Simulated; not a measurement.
Geometry relaxation, with input and output: C$_{4}$H$_{12}$Si (part 1 of 3)

System: C$_{4}$H$_{12}$Si.
Method: RKS PBE0-D4/def2-TZVP.

The geometry is a transition state displaced along its imaginary mode. The reaction was set up to form Si1–C6 and C2–C7 and to break Si1–C2 (atoms counted from 1 in the order of the input); sticks are drawn by distance alone. Figures and captions count atoms from 1; the log counts them from 0 in places.

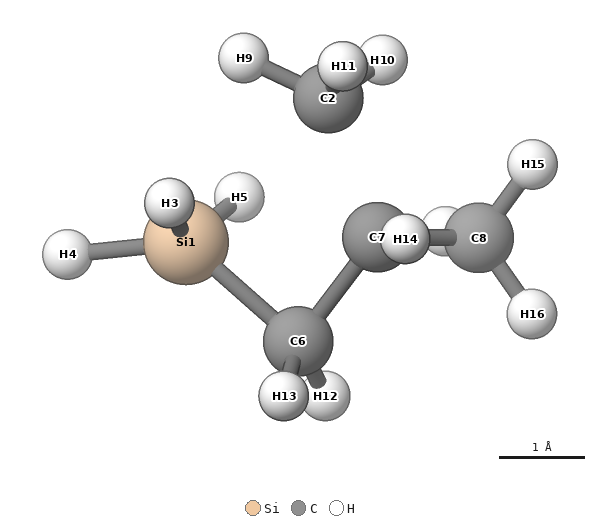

**Figure 1.** The starting structure (ball-and-stick view, seen on its broad side; atoms are numbered from 1 in the order of the input). Bond lengths as drawn: C–C 1.53 to 1.57 Å, C–H 1.09 to 1.13 Å, C–Si 1.81 Å and H–Si 1.47 to 1.52 Å.

**Summary**

- outcome: converged
- total energy: −12214.9540 eV
- mean-field energy: −12214.6399 eV
- dispersion energy: −0.3142 eV
- SCF solution under orbital rotations: stable
- largest force (length of the vector) at the end: 0.003 eV/Å
- dipole moment: 1.07 D
- hardware: 8 threads of Arm Neoverse V1, 23 GiB of memory available, shared host
- wall time: 73 s (CPU time 8.8 min)
- peak memory: 0.76 GiB

**Input**
```yaml
crystal:
  periodic: [false, false, false]
  atoms:
    - {symbol: Si, position_ang: [-0.450042, -1.201232, 1.190689]}
    - {symbol: C, position_ang: [0.768121, 0.903159, 0.881319]}
    - {symbol: H, position_ang: [1.021441, -1.424956, 1.460888]}
    - {symbol: H, position_ang: [-1.047424, -2.045631, 2.231997]}
    - {symbol: H, position_ang: [-1.426232, -0.038260, 1.180700]}
    - {symbol: C, position_ang: [-0.317043, -1.332421, -0.607059]}
    - {symbol: C, position_ang: [0.406277, 0.055802, -0.596895]}
    - {symbol: C, position_ang: [-0.367749, 1.084726, -1.416472]}
    - {symbol: H, position_ang: [0.577064, 0.695029, 1.978203]}
    - {symbol: H, position_ang: [0.259903, 1.855267, 0.754041]}
    - {symbol: H, position_ang: [1.861600, 0.968690, 0.865227]}
    - {symbol: H, position_ang: [-1.276484, -1.340861, -1.155158]}
    - {symbol: H, position_ang: [0.292035, -2.168928, -0.975934]}
    - {symbol: H, position_ang: [1.437257, -0.078265, -0.986013]}
    - {symbol: H, position_ang: [0.155103, 2.042365, -1.393301]}
    - {symbol: H, position_ang: [-0.545900, 0.818189, -2.464667]}
    - {symbol: H, position_ang: [-1.347929, 1.207227, -0.947667]}
basis:
  gaussian: {orbitals: def2-TZVP}
hamiltonian: {xc: pbe0, dispersion: d4}
relax: {f_tol: 0.005, max_steps: 200}
```

Command:
```bash
dft run in.yaml --threads 8 --pin off --events-out ev --progress --plain --max-ram 19148MiB
```

**What the program printed**
```
Functional definition: PBE0
  name "PBE0"
  cite "Adamo & Barone, J. Chem. Phys. 110, 6158 (1999) doi:10.1063/1.478522"
  cite "Perdew, Burke & Ernzerhof, Phys. Rev. Lett. 77, 3865 (1996) doi:10.1103/PhysRevLett.77.3865"
  parent pbe
  parameter a = 0.25
  parameter kappa = 0.804
  parameter beta = 0.06672455060314922
  exchange = (1 - a)*pbe_x(kappa = kappa, mu = beta*pi^2/3) + a*exact_x
  correlation = pbe_c(beta = beta)
1516 factors; their error is unknown
mean field evaluation 1: about -12201.3848 eV, gradient 6.7e1 eV
mean field evaluation 2: about -12193.7735 eV, gradient 8.4e1 eV
mean field evaluation 4: about -12211.9323 eV, gradient 4.7e0 eV
mean field evaluation 8: about -12211.9775 eV, gradient 5.8e-2 eV
mean field evaluation 16: about -12211.9859 eV, gradient 2.2e-4 eV
mean field -12211.98594651 eV, -448.7822059527 hartree, gradient 3.0e-5 eV, S^2 0.000000; 0 other end points of the search recorded, 0 dependent functions left out
the calculation of the forces begins
reference -12211.98598174 eV, -448.7822072475 hartree; 25, 25 occupied and 208, 208 virtual orbitals, 1516 factors
relax step   1: F+E_penalty+E_count = -12212.31378802 eV  Δ(F+E_penalty+E_count) = +0.000e0 eV  max|allowed force component| = 1.439e0 eV/Å  Δτ_max = 0.0000 Å  (28 SCF iters, accepted)
these checks for a lower state are left out or cut short: starts, cluster_reference, orbital_swaps, neighbouring_geometries, increment
1516 factors; their error is unknown
mean field -12212.74276395 eV, -448.8100184810 hartree, gradient 2.0e-5 eV, S^2 0.000000; 0 other end points of the search recorded, 0 dependent functions left out
[... from here on the field's lines of each further geometry are left out, up to the last ...]
relax step   2: F+E_penalty+E_count = -12213.06821098 eV  Δ(F+E_penalty+E_count) = -7.544e-1 eV  max|allowed force component| = 1.148e0 eV/Å  Δτ_max = 0.1949 Å  (29 SCF iters, accepted)
relax step   3: F+E_penalty+E_count = -12213.63321217 eV  Δ(F+E_penalty+E_count) = -5.650e-1 eV  max|allowed force component| = 5.127e-1 eV/Å  Δτ_max = 0.1952 Å  (29 SCF iters, accepted)
relax step   4: F+E_penalty+E_count = -12214.06627124 eV  Δ(F+E_penalty+E_count) = -4.331e-1 eV  max|allowed force component| = 5.689e-1 eV/Å  Δτ_max = 0.1952 Å  (29 SCF iters, accepted)
relax step   5: F+E_penalty+E_count = -12214.33086289 eV  Δ(F+E_penalty+E_count) = -2.646e-1 eV  max|allowed force component| = 4.448e-1 eV/Å  Δτ_max = 0.2000 Å  (29 SCF iters, accepted)
relax step   6: F+E_penalty+E_count = -12214.53632112 eV  Δ(F+E_penalty+E_count) = -2.055e-1 eV  max|allowed force component| = 3.730e-1 eV/Å  Δτ_max = 0.1943 Å  (29 SCF iters, accepted)
relax step   7: F+E_penalty+E_count = -12214.65837731 eV  Δ(F+E_penalty+E_count) = -1.221e-1 eV  max|allowed force component| = 1.762e-1 eV/Å  Δτ_max = 0.1997 Å  (29 SCF iters, accepted)
relax step   8: F+E_penalty+E_count = -12214.72872582 eV  Δ(F+E_penalty+E_count) = -7.035e-2 eV  max|allowed force component| = 1.733e-1 eV/Å  Δτ_max = 0.1997 Å  (29 SCF iters, accepted)
relax step   9: F+E_penalty+E_count = -12214.76924018 eV  Δ(F+E_penalty+E_count) = -4.051e-2 eV  max|allowed force component| = 4.360e-1 eV/Å  Δτ_max = 0.1975 Å  (29 SCF iters, accepted)
relax step  10: F+E_penalty+E_count = -12214.82700198 eV  Δ(F+E_penalty+E_count) = -5.776e-2 eV  max|allowed force component| = 1.586e-1 eV/Å  Δτ_max = 0.2000 Å  (29 SCF iters, accepted)
relax step  11: F+E_penalty+E_count = -12214.87094035 eV  Δ(F+E_penalty+E_count) = -4.394e-2 eV  max|allowed force component| = 2.201e-1 eV/Å  Δτ_max = 0.1948 Å  (29 SCF iters, accepted)
relax step  12: F+E_penalty+E_count = -12214.90489802 eV  Δ(F+E_penalty+E_count) = -3.396e-2 eV  max|allowed force component| = 3.061e-1 eV/Å  Δτ_max = 0.1947 Å  (29 SCF iters, accepted)
relax step  13: F+E_penalty+E_count = -12214.93887806 eV  Δ(F+E_penalty+E_count) = -3.398e-2 eV  max|allowed force component| = 3.908e-2 eV/Å  Δτ_max = 0.1997 Å  (29 SCF iters, accepted)
relax step  14: F+E_penalty+E_count = -12214.94777113 eV  Δ(F+E_penalty+E_count) = -8.893e-3 eV  max|allowed force component| = 1.113e-1 eV/Å  Δτ_max = 0.1952 Å  (29 SCF iters, accepted)
relax step  15: F+E_penalty+E_count = -12214.95058087 eV  Δ(F+E_penalty+E_count) = -2.810e-3 eV  max|allowed force component| = 4.554e-2 eV/Å  Δτ_max = 0.0532 Å  (30 SCF iters, accepted)
relax step  16: F+E_penalty+E_count = -12214.95182384 eV  Δ(F+E_penalty+E_count) = -1.243e-3 eV  max|allowed force component| = 2.613e-2 eV/Å  Δτ_max = 0.0568 Å  (30 SCF iters, accepted)
relax step  17: F+E_penalty+E_count = -12214.95256619 eV  Δ(F+E_penalty+E_count) = -7.424e-4 eV  max|allowed force component| = 2.168e-2 eV/Å  Δτ_max = 0.0790 Å  (30 SCF iters, accepted)
relax step  18: F+E_penalty+E_count = -12214.95300037 eV  Δ(F+E_penalty+E_count) = -4.342e-4 eV  max|allowed force component| = 4.796e-2 eV/Å  Δτ_max = 0.0981 Å  (29 SCF iters, accepted)
relax step  19: F+E_penalty+E_count = -12214.95332535 eV  Δ(F+E_penalty+E_count) = -3.250e-4 eV  max|allowed force component| = 2.911e-2 eV/Å  Δτ_max = 0.0127 Å  (31 SCF iters, accepted)
relax step  20: F+E_penalty+E_count = -12214.95364836 eV  Δ(F+E_penalty+E_count) = -3.230e-4 eV  max|allowed force component| = 1.305e-2 eV/Å  Δτ_max = 0.0451 Å  (30 SCF iters, accepted)
relax step  21: F+E_penalty+E_count = -12214.95378907 eV  Δ(F+E_penalty+E_count) = -1.407e-4 eV  max|allowed force component| = 1.380e-2 eV/Å  Δτ_max = 0.0560 Å  (30 SCF iters, accepted)
relax step  22: F+E_penalty+E_count = -12214.95384821 eV  Δ(F+E_penalty+E_count) = -5.914e-5 eV  max|allowed force component| = 1.222e-2 eV/Å  Δτ_max = 0.0301 Å  (31 SCF iters, accepted)
relax step  23: F+E_penalty+E_count = -12214.95391460 eV  Δ(F+E_penalty+E_count) = -6.640e-5 eV  max|allowed force component| = 1.154e-2 eV/Å  Δτ_max = 0.0376 Å  (29 SCF iters, accepted)
relax step  24: F+E_penalty+E_count = -12214.95396706 eV  Δ(F+E_penalty+E_count) = -5.246e-5 eV  max|allowed force component| = 1.153e-2 eV/Å  Δτ_max = 0.0368 Å  (29 SCF iters, accepted)
relax step  25: F+E_penalty+E_count = -12214.95398867 eV  Δ(F+E_penalty+E_count) = -2.161e-5 eV  max|allowed force component| = 9.221e-3 eV/Å  Δτ_max = 0.0267 Å  (31 SCF iters, accepted)
relax step  26: F+E_penalty+E_count = -12214.95399995 eV  Δ(F+E_penalty+E_count) = -1.128e-5 eV  max|allowed force component| = 7.146e-3 eV/Å  Δτ_max = 0.0063 Å  (32 SCF iters, accepted)
the calculation of the forces begins
reference -12214.63988230 eV, -448.8797362942 hartree; 25, 25 occupied and 208, 208 virtual orbitals, 1516 factors
relax step  27: F+E_penalty+E_count = -12214.95400463 eV  Δ(F+E_penalty+E_count) = -4.675e-6 eV  max|allowed force component| = 3.127e-3 eV/Å  Δτ_max = 0.0042 Å  (32 SCF iters, accepted)
1516 factors; their error is unknown
mean field evaluation 224: about -12214.6398 eV, gradient 4.9e-5 eV
```

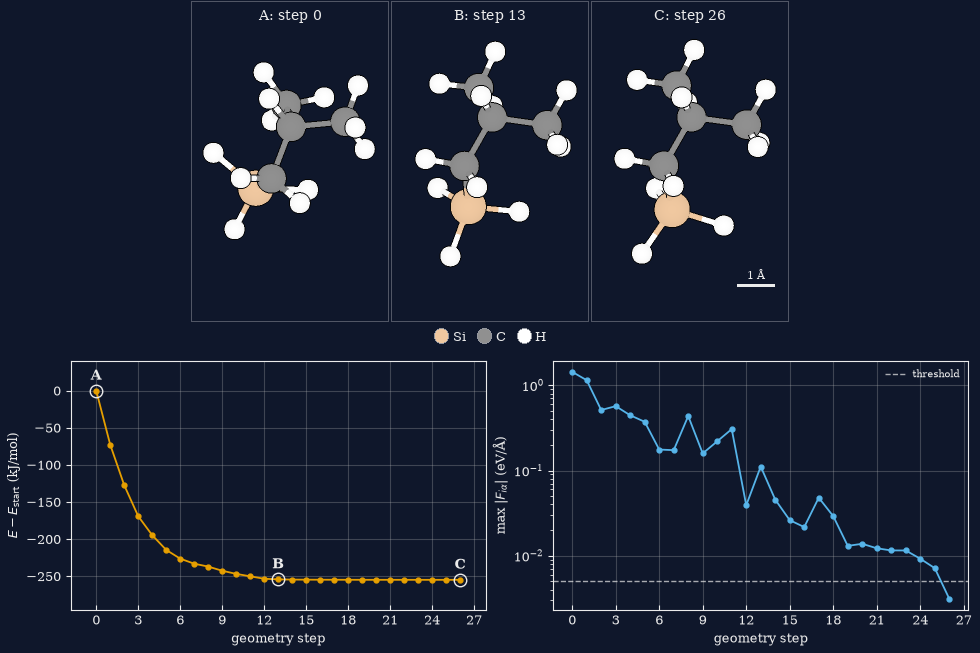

**Figure 2.** Frames of the relaxation (ball-and-stick view, seen at a tilt) above the curves, on which the letters mark them (the first geometry is step 0 here and step 1 in the log).

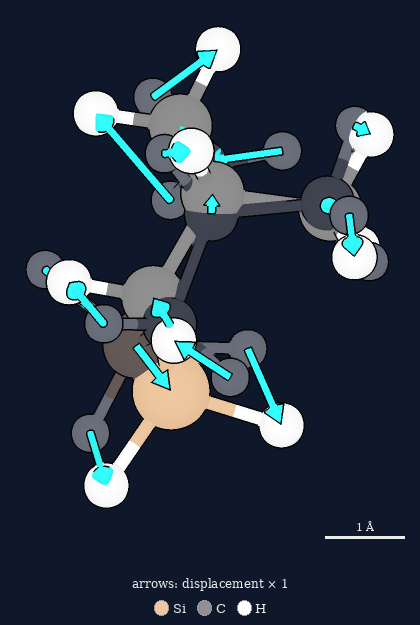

**Figure 3.** Start (faint) and end (solid) with the displacements as teal arrows, at true length (ball-and-stick view, seen at a tilt). The two geometries are laid on each other by the best rigid fit. The atom that moves furthest after the best rigid fit is H9 (2.04 Å). By element the largest moves are H 2.04 Å, C 0.76 Å, Si 0.74 Å. Among the contacts that change: C2–C7 1.742 → 1.522 Å, Si1–C6 1.807 → 1.883 Å, C2–H9 1.133 → 1.093 Å, C6–C7 1.565 → 1.533 Å. Among the angles that change: Si1–C6–C7 87.9° → 118.5°, H3–Si1–H5 137.7° → 107.9°, H4–Si1–C6 133.9° → 108.3°. After 26 geometry steps the energy has fallen by 254.7 kJ/mol. The largest force component goes from 1.4 to 0.0031 eV/Å. (Atoms are counted from 1 in the order of the input.)

```
mean field -12214.63984474 eV, -448.8797349139 hartree, gradient 1.0e-5 eV, S^2 0.000000; 1 other end points of the search recorded, 0 dependent functions left out
the calculation of the forces begins
reference -12214.63988230 eV, -448.8797362942 hartree; 25, 25 occupied and 208, 208 virtual orbitals, 1516 factors
Total energy: -12214.95404219 eV, -448.8912814572 hartree
Atom 0 at    -1.127104    -1.242575     1.206181 Å, force    -0.003127     0.001221    -0.000052 eV/Å
Atom 1 at     1.413623     0.875191     0.406198 Å, force    -0.000004    -0.000199     0.000046 eV/Å
Atom 2 at    -0.495193    -0.756847     2.463046 Å, force    -0.000739    -0.001162    -0.001692 eV/Å
Atom 3 at    -1.506737    -2.667899     1.406840 Å, force     0.001351     0.001919     0.000156 eV/Å
Atom 4 at    -2.376933    -0.463276     0.992247 Å, force     0.002409    -0.001392     0.000625 eV/Å
Atom 5 at     0.040765    -1.143228    -0.267510 Å, force    -0.000538    -0.000888     0.001496 eV/Å
Atom 6 at     0.573819     0.231435    -0.687347 Å, force     0.000294     0.000540     0.000314 eV/Å
Atom 7 at    -0.542905     1.162664    -1.136010 Å, force    -0.000190    -0.000282     0.000122 eV/Å
Atom 8 at     2.223543     0.215680     0.728949 Å, force    -0.000434     0.000241    -0.000070 eV/Å
Atom 9 at     0.807410     1.109506     1.286348 Å, force     0.000414     0.000170    -0.000425 eV/Å
Atom 10 at     1.859953     1.809297     0.055986 Å, force     0.000071    -0.000181     0.000176 eV/Å
Atom 11 at    -0.485363    -1.606872    -1.110847 Å, force    -0.000144    -0.000070    -0.000205 eV/Å
Atom 12 at     0.881485    -1.810011    -0.040251 Å, force     0.000609    -0.000195    -0.000380 eV/Å
Atom 13 at     1.230683     0.067036    -1.551435 Å, force     0.000013    -0.000092    -0.000100 eV/Å
Atom 14 at    -0.136769     2.102652    -1.517965 Å, force    -0.000160     0.000121     0.000073 eV/Å
Atom 15 at    -1.146427     0.710758    -1.927603 Å, force     0.000243     0.000252     0.000116 eV/Å
Atom 16 at    -1.213851     1.406389    -0.306928 Å, force    -0.000068    -0.000005    -0.000200 eV/Å
Dipole moment:     0.139183     0.032287    -0.171160 e Å
```

**Trajectory as extended XYZ (Å, eV, eV/Å), 27 frames, from step=1 to step=27**
```
17
Properties=species:S:1:pos:R:3:forces:R:3 step=1 energy=-12212.31379
Si   -0.4500   -1.2012    1.1907   -0.3142  -0.3884   0.8947
C     0.7681    0.9032    0.8813    0.2464  -0.1563  -0.2854
H     1.0214   -1.4250    1.4609   -0.3367   0.1399   0.4493
H    -1.0474   -2.0456    2.2320   -0.4448  -0.7469   0.0812
H    -1.4262   -0.0383    1.1807    0.2525  -0.2062   0.5161
C    -0.3170   -1.3324   -0.6071   -0.2224  -0.3042  -0.6633
C     0.4063    0.0558   -0.5969    0.7261   0.6104   0.0363
C    -0.3677    1.0847   -1.4165    0.0920  -0.0803   0.2623
H     0.5771    0.6950    1.9782   -0.0842  -0.3499  -1.4385
H     0.2599    1.8553    0.7540    0.2893   0.2798  -0.1752
H     1.8616    0.9687    0.8652   -0.1531   0.3905  -0.1939
H    -1.2765   -1.3409   -1.1552    0.4830   0.3299   0.1990
H     0.2920   -2.1689   -0.9759    0.0463   0.4619   0.0832
H     1.4373   -0.0783   -0.9860   -0.6618   0.0454   0.1508
H     0.1551    2.0424   -1.3933   -0.0940   0.0952  -0.0755
H    -0.5459    0.8182   -2.4647    0.2281  -0.2750   0.1818
H    -1.3479    1.2072   -0.9477   -0.0524   0.1542  -0.0229
17
Properties=species:S:1:pos:R:3:forces:R:3 step=2 energy=-12213.06821
Si   -0.4891   -1.2676    1.2450   -0.5423  -0.7721   0.7748
C     0.8049    0.9429    0.7988   -0.1233  -0.5494  -0.3205
H     0.9634   -1.4356    1.6097   -0.3843   0.2136   0.3828
H    -1.1385   -2.2144    2.1975   -0.2253  -0.4718  -0.3601
H    -1.4218   -0.0828    1.3392    0.3572  -0.1825   0.4557
C    -0.3074   -1.3036   -0.5741   -0.0174   0.0477  -0.1545
C     0.4170    0.0804   -0.5958    0.7171   1.1476   0.6679
C    -0.3655    1.0944   -1.4125    0.0223  -0.1889  -0.2402
H     0.5609    0.6265    1.8392    0.1693   0.0985  -1.0275
H     0.3094    1.9078    0.7034    0.2097   0.1288  -0.0758
H     1.8924    1.0407    0.8063   -0.0514   0.2382  -0.1372
H    -1.2411   -1.2754   -1.1477    0.1739   0.1026   0.1479
H     0.3198   -2.1054   -0.9735   -0.0058   0.1812   0.0934
H     1.4216   -0.0700   -1.0076   -0.2828  -0.0071  -0.1721
H     0.1444    2.0604   -1.4237   -0.0580   0.0019  -0.0830
H    -0.5190    0.7709   -2.4476    0.0410  -0.0590   0.0720
H    -1.3513    1.2308   -0.9566    0.0002   0.0709  -0.0237
```
